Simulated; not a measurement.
**Optical-spectrum calculation, with input and output: Cu$_{3}$Sn**

System: Cu$_{3}$Sn (4 atoms in the cell).
Method: DFT PBEsol, scalar-relativistic, plane waves, PAW, no spin polarisation.

The structure derives from a Materials Project entry. It belongs to a series of runs on one base structure; here: independent-particle dielectric function. Figures and captions count atoms from 1; the log counts them from 0 in places.

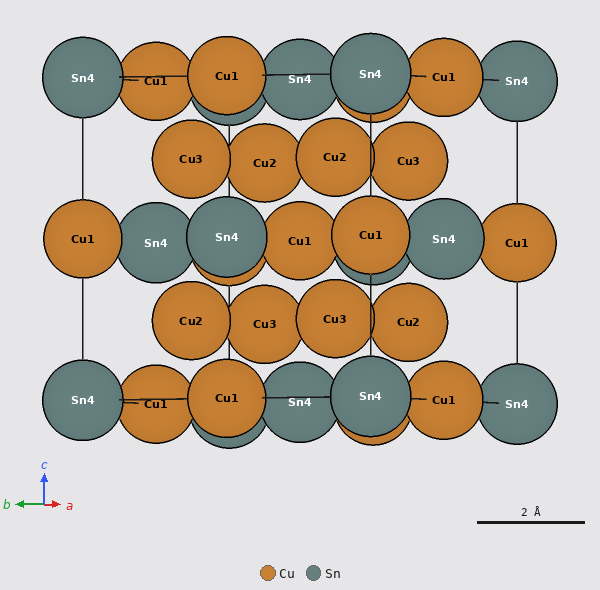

Figure 1. The structure as given in the input (spheres-only view of the cell 4 times as large as that of the calculation, set on its symmetry axes, seen at an oblique angle; atoms are numbered from 1 in the order of the input).

Summary

```tsv
quantity	value
outcome	converged
space group (tolerance 0.01 Å)	Fm-3m (225)
electrons treated	71
free energy	−25715.9250 eV
Fermi energy	16.757 eV
gap on the k-point mesh	none (metallic)
hardware	1 thread of Intel Xeon (Sapphire Rapids), 192 GiB of memory available, shared host
wall time	6.4 min
peak memory	1.8 GiB
```

Results for this metal are sensitive to the k-point mesh. Warnings of the run: the optical spectrum is taken on partly filled bands.

Input
```yaml
crystal:
  lattice:
    - [0.0, 3.027466178, 3.027466178]
    - [3.027466178, 0.0, 3.027466178]
    - [3.027466178, 3.027466178, 0.0]
  atoms:
    - { symbol: Cu, position: [0.5, 0.5, 0.5] }
    - { symbol: Cu, position: [0.75, 0.75, 0.75] }
    - { symbol: Cu, position: [0.25, 0.25, 0.25] }
    - { symbol: Sn, position: [0.0, 0.0, 0.0] }
basis:
  ecutwfc: 420
kpoints:
  mp_grid: { grid: [12, 12, 12] }
hamiltonian:
  xc: pbesol
scf:
  occupations: { method: fermi_dirac, width: 0.15 }
  n_extra_bands: 16
output:
  eigenvalues: true
  optics: { e_range: [0, 14], sigma: 0.1, nscf_kmesh: { grid: [20, 20, 20] } }
checkpoint:
  read: start.run
  write: ck
  compress: false
  write_wavefunctions: false
  write_every: 100000
```

Run as:
```bash
dft run input.yaml --threads 1 --pin off --max-ram 3072MiB --backend cpu --events-out ev --progress --plain --runs-dir out
```

Output
```
Warning: checkpoint.read: basis.xc_grid differs: saved 2, current 1 (points along each axis for each point of the dense box; where the key is left out runs that use forces, runs that use the stress, dielectric runs by a finite field, finite-displacement phonons, runs of phonons.displacement_patterns under a GGA or a meta-GGA, phonons by method: dfpt, dielectric runs by the response, runs on support functions, runs on PAW files under a meta-GGA or a hybrid on one, runs at kind: all_electron or under a hybrid on a GGA, runs under a text's formulas of a gradient, and runs on PAW files that evaluate rPW86 or Becke's exchange or LYP's correlation can take a finer level, which can go by the root key accuracy; a number is taken as typed: the saved number, typed, holds this deck to the state's level, where the deck is accepted there); the SCF iterates at this deck's level from the saved density; a trajectory continued from that state goes on on another energy surface; basis.xc_grid: 2, typed and accepted, keeps it on the saved one
scf.n_extra_bands = 16 over 36 filled bands (N_el = 71.0): the run solves 52 bands
Engine: dft, x86_64-unknown-linux-gnu
Pseudopotentials: kind: paw
Pseudopotential: Cu, paw, valence charge 19, recommended cutoff 420 eV (normal), Cu.paw
Pseudopotential: Sn, paw, valence charge 14, recommended cutoff 420 eV (normal), Sn.paw
Functional definition: PBEsol
  exchange = pbesol_x
  correlation = pbesol_c
Crystal: 4 atoms, lattice volume = 55.497 Å³
Basis set: ecut = 420 eV, 1067 PW (Γ)
Bands: 52, of which v1, the nominal top of the filled ones, is band 36 counted from 1 (35 counted from 0)
Symmetry: 48 space group operations
Space group: Fm-3m (ITA 225), of the structure as read, at distance tolerance 3.8e-5 Å
k-points: 72 of 1728
Non-local potential: Cu, projectors of the file, l = 0: 3, l = 1: 2, l = 2: 3, l = 3: 1
Non-local potential: Sn, projectors of the file, l = 0: 2, l = 1: 2, l = 2: 2, l = 3: 2
PAW form: soft (Blöchl's): semilocal exchange-correlation on the pseudo side does not see the compensation charge
PAW frozen core: Cu, regenerated for the run's functional, and the local potential with it (the file was generated under x = pbe(κ = 0.804, μ = 0.2195149727645171), c = pbe(β = 0.06672455060314922))
PAW frozen core: Sn, regenerated for the run's functional, and the local potential with it (the file was generated under x = pbe(κ = 0.804, μ = 0.2195149727645171), c = pbe(β = 0.06672455060314922))
PAW one-centre angular grid: Cu, 590 points (default); XC on 64 Gauss nodes
PAW one-centre angular grid: Sn, 590 points (default); XC on 64 Gauss nodes
Initial density: read from a saved state, or passed on in memory by an earlier SCF of this step, an earlier step, the calling program or the single point that the run made first
Initial wavefunctions: pseudopotential atomic-orbital guess
Functional: x = pbesol(κ = 0.804, μ = 0.12345679012345678), c = pbesol(β = 0.046)
iter 1 solved again at ethr=4.05e-9 eV; its pass at ethr=3.10e-3 eV (dr2=2.87e-6 eV) is discarded
SCF iter   1: F=—  HF=-25715.924955 eV  |F-HF|=—  |Δ(HF+E_count)|=         —  Δρ=2.07e-7  dr2=1.27e-11  ethr=4.05e-9  ⟨swp⟩=4.8  Hψ=27495  notcnv=0
eigensolver tolerance schedule: the retry pair's looser diagonalisation over-reported the residual by 225621.67 of it (diagonalisation noise at 0.42 of the residual, at the tolerance the schedule requests for it); recorded, not acted on — ethr = c·dr2/N_el stays at c = 1.0e-1
preconditioner: auto → Kerker (q_TF=auto, 2.843 Å⁻¹)  [metal: Δε(μ)=0.044 eV  Ē_g=18.454 eV  σ=0.150 eV  W_gap=0.07  n_scr=14 (ndim 8)  ℏωp=34.2 eV  f_vac=0.000  D(μ)=0.87/eV (n_scr^D=0)]
iter 2 did not close the SCF: its close was put off for the readings that it lacked (scf_convergence_deferred on its scf_iter line)
SCF iter   2: F=-25715.924954 eV  HF=-25715.924954 eV  |F-HF|=1.46e-11  |Δ(HF+E_count)|=   6.13e-7  Δρ=1.51e-7  dr2=7.91e-12  ethr=1.00e-12  ⟨swp⟩=2.7  Hψ=7182  notcnv=0
iter 3 did not close the SCF: its close was put off for the readings that it lacked (scf_convergence_deferred on its scf_iter line)
SCF iter   3: F=-25715.924954 eV  HF=-25715.924954 eV  |F-HF|=1.09e-11  |Δ(HF+E_count)|=  3.64e-12  Δρ=7.14e-8  dr2=2.04e-12  ethr=1.00e-12  ⟨swp⟩=1.0  Hψ=3678  notcnv=0
iter 4 did not close the SCF: its close was put off for the readings that it lacked (scf_convergence_deferred on its scf_iter line)
SCF iter   4: F=-25715.924954 eV  HF=-25715.924954 eV  |F-HF|=0.00e0  |Δ(HF+E_count)|=  3.64e-12  Δρ=2.13e-8  dr2=2.54e-13  ethr=1.00e-12  ⟨swp⟩=1.0  Hψ=3678  notcnv=0
iter 5 did not close the SCF: its close was put off for the readings that it lacked (scf_convergence_deferred on its scf_iter line)
SCF iter   5: F=-25715.924954 eV  HF=-25715.924954 eV  |F-HF|=3.64e-12  |Δ(HF+E_count)|=  3.64e-12  Δρ=3.77e-9  dr2=1.53e-14  ethr=1.00e-12  ⟨swp⟩=1.0  Hψ=3678  notcnv=0
SCF iter   6: F=-25715.924954 eV  HF=-25715.924954 eV  |F-HF|=0.00e0  |Δ(HF+E_count)|=  3.64e-12  Δρ=3.96e-9  dr2=7.12e-15  ethr=1.00e-12  ⟨swp⟩=3.8  Hψ=10131  notcnv=0
SCF 1 converged in 6 iterations: F = -25715.924954 eV  dr2 = 7.12e-15
  greatest PAW one-centre occupation: 1.000 electrons in one spin orbital (limit 2), on the Cu atom at site 0 (counted from 0), in its partial waves of l = 0
```

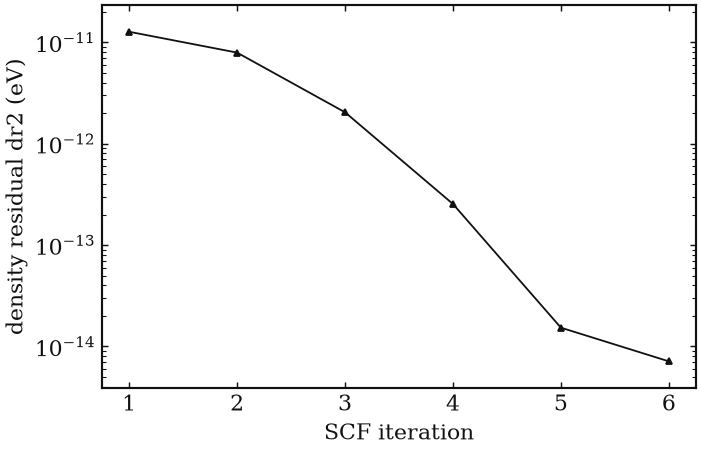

Figure 2. Convergence of the self-consistent field: density residual dr2 against the SCF iteration. The residual falls at every step.

```
NSCF: frozen V_eff on 256 k-points
Optics k sum: 0 of 256 k-points
Optics k sum: 13 of 256 k-points
Optics k sum: 26 of 256 k-points
Optics k sum: 39 of 256 k-points
Optics k sum: 52 of 256 k-points
Optics k sum: 64 of 256 k-points
Optics k sum: 77 of 256 k-points
Optics k sum: 90 of 256 k-points
Optics k sum: 103 of 256 k-points
Optics k sum: 116 of 256 k-points
Optics k sum: 128 of 256 k-points
Optics k sum: 141 of 256 k-points
Optics k sum: 154 of 256 k-points
Optics k sum: 167 of 256 k-points
Optics k sum: 180 of 256 k-points
Optics k sum: 192 of 256 k-points
Optics k sum: 205 of 256 k-points
Optics k sum: 218 of 256 k-points
Optics k sum: 231 of 256 k-points
Optics k sum: 244 of 256 k-points
Optics k sum: 256 of 256 k-points
Optics k sum: 0 of 256 k-points
Optics k sum: 13 of 256 k-points
Optics k sum: 26 of 256 k-points
Optics k sum: 39 of 256 k-points
Optics k sum: 52 of 256 k-points
Optics k sum: 64 of 256 k-points
Optics k sum: 77 of 256 k-points
Optics k sum: 90 of 256 k-points
Optics k sum: 103 of 256 k-points
Optics k sum: 116 of 256 k-points
Optics k sum: 128 of 256 k-points
Optics k sum: 141 of 256 k-points
Optics k sum: 154 of 256 k-points
Optics k sum: 167 of 256 k-points
Optics k sum: 180 of 256 k-points
Optics k sum: 192 of 256 k-points
Optics k sum: 205 of 256 k-points
Optics k sum: 218 of 256 k-points
Optics k sum: 231 of 256 k-points
Optics k sum: 244 of 256 k-points
Optics k sum: 256 of 256 k-points
Optics k sum: 0 of 256 k-points
Optics k sum: 13 of 256 k-points
Optics k sum: 26 of 256 k-points
Optics k sum: 39 of 256 k-points
Optics k sum: 52 of 256 k-points
Optics k sum: 64 of 256 k-points
Optics k sum: 77 of 256 k-points
Optics k sum: 90 of 256 k-points
Optics k sum: 103 of 256 k-points
Optics k sum: 116 of 256 k-points
Optics k sum: 128 of 256 k-points
Optics k sum: 141 of 256 k-points
Optics k sum: 154 of 256 k-points
Optics k sum: 167 of 256 k-points
Optics k sum: 180 of 256 k-points
Optics k sum: 192 of 256 k-points
Optics k sum: 205 of 256 k-points
Optics k sum: 218 of 256 k-points
Optics k sum: 231 of 256 k-points
Optics k sum: 244 of 256 k-points
Optics k sum: 256 of 256 k-points
SCF converged after 6 iterations
Free energy (F): -25715.924954 eV
Harris-Foulkes:  -25715.924954 eV  (|F-HF|=0.00e0)
Internal energy: -25715.860329 eV  (E = F + TS)
E sigma→0 (E₀):  -25715.892641 eV
Entropy (-TS):   -0.064625 eV (-16.156 meV/atom)
Fermi energy:    16.756506 eV
--- Per-component energies (eV) ---
  E_band       = -1116.591416
  E_kinetic    = 1091.610069
  E_local      = -13548.491327  (includes V_loc(G=0)·N_el)
  E_nonlocal   = 1155.589039
  E_hartree    = 6176.968856
  E_xc         = -645.996909
  E_vxc        = -443.046956  (∫ρ·V_xc dr)
  E_paw        = -8957.145801  (= ΣΔE_a)
  E_vpaw       = -1726.190730  (= ΣTr[D̂ρ^β])
  E_aug_tail   = 0.000772  (compensation charges beyond the density's cutoff)
  E_ewald      = -10989.298474
  E_core_change = 0.903446  (= ΣΔE_core)
  E_smearing   = -0.064625  (= −TS)
  E_closure    = -0.000000  (closes the sum)
  Σ components = -25715.924954   (vs F -25715.924954, Δ=0.00e0)
--- Band table (eV; the first three rows and the last of 72) ---
  k-point 0: bands = ["-96.2798", "-96.2788", "-95.8269", "-53.8141", "-53.8141", "-53.8141", "-53.8087", "-53.8087", "-53.8087", "-53.3613", "-53.3613", "-53.3613", "-4.9772", "-4.9772", "-4.9772", "-4.9212", "-4.9212", "4.9579", "11.8793", "11.8793", "11.8793", "12.2120", "12.2120", "12.9616", "12.9616", "12.9616", "13.8073", "13.8073", "13.8073", "13.8511", "13.8511", "14.0844", "14.0844", "18.4037", "19.0570", "19.0570", "19.0570", "20.1406", "20.1406", "20.1406", "20.9132", "21.8685", "21.8685", "21.8685", "26.5965", "26.5965", "27.3327", "36.0946", "36.0946", "36.0946", "38.7995", "38.7995"]
  k-point 1: bands = ["-96.2798", "-96.2788", "-95.8269", "-53.8141", "-53.8140", "-53.8140", "-53.8088", "-53.8088", "-53.8088", "-53.3613", "-53.3613", "-53.3613", "-4.9772", "-4.9765", "-4.9765", "-4.9210", "-4.9210", "5.0437", "11.8025", "11.8709", "11.8709", "12.2529", "12.2529", "12.9510", "12.9510", "12.9644", "13.7146", "13.7249", "13.7249", "13.9106", "13.9106", "14.0774", "14.0774", "17.6120", "18.8187", "18.8187", "18.9324", "20.3222", "20.3897", "20.3897", "21.4090", "21.7981", "21.7981", "22.3713", "26.9541", "26.9541", "27.7511", "35.5020", "35.5020", "36.1644", "37.4902", "38.3216"]
  k-point 2: bands = ["-96.2797", "-96.2789", "-95.8269", "-53.8139", "-53.8138", "-53.8138", "-53.8091", "-53.8091", "-53.8089", "-53.3613", "-53.3612", "-53.3612", "-4.9773", "-4.9746", "-4.9746", "-4.9203", "-4.9203", "5.2989", "11.5565", "11.8624", "11.8624", "12.3521", "12.3521", "12.9226", "12.9226", "12.9393", "13.4806", "13.6056", "13.6056", "13.9589", "13.9589", "14.0642", "14.0642", "16.4285", "18.4583", "18.4583", "18.6688", "20.4470", "20.4470", "20.8396", "21.4116", "22.0630", "22.0630", "24.2336", "27.8870", "27.8870", "28.8598", "33.9532", "33.9532", "35.3444", "36.3700", "38.3306"]
  k-point 71: bands = ["-96.2793", "-96.2793", "-95.8270", "-53.8160", "-53.8149", "-53.8117", "-53.8117", "-53.8074", "-53.8074", "-53.3614", "-53.3614", "-53.3609", "-4.9737", "-4.9737", "-4.9552", "-4.9260", "-4.9123", "8.0291", "10.5850", "10.5850", "11.3736", "12.4477", "12.7275", "12.7275", "12.8031", "13.0155", "13.0155", "13.3523", "13.3893", "13.9827", "13.9827", "14.0226", "14.0817", "14.2313", "14.2313", "14.2532", "20.6294", "20.8268", "21.3504", "21.3504", "27.2713", "27.2713", "27.9329", "28.5599", "29.1612", "29.4701", "29.5545", "29.5545", "35.5662", "35.5662", "35.5813", "36.5034"]
```

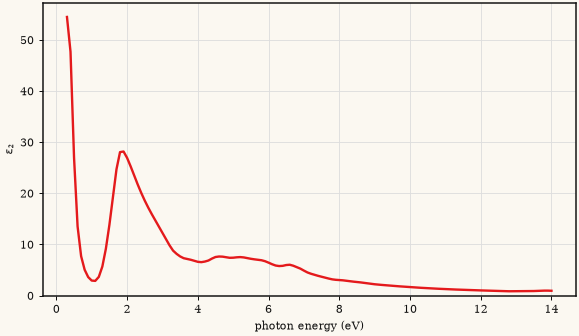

Figure 3. Imaginary part of the dielectric function from interband transitions of independent particles (the three axes agree). Its largest value, about 54, is at 0.3 eV.

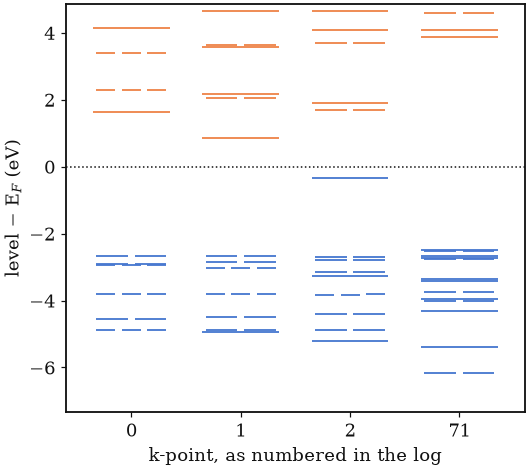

Figure 4. Kohn–Sham levels near the Fermi level (dotted) at the few k-points that the log prints; levels within 0.02 eV of each other stand side by side. The system is metallic on the full mesh.
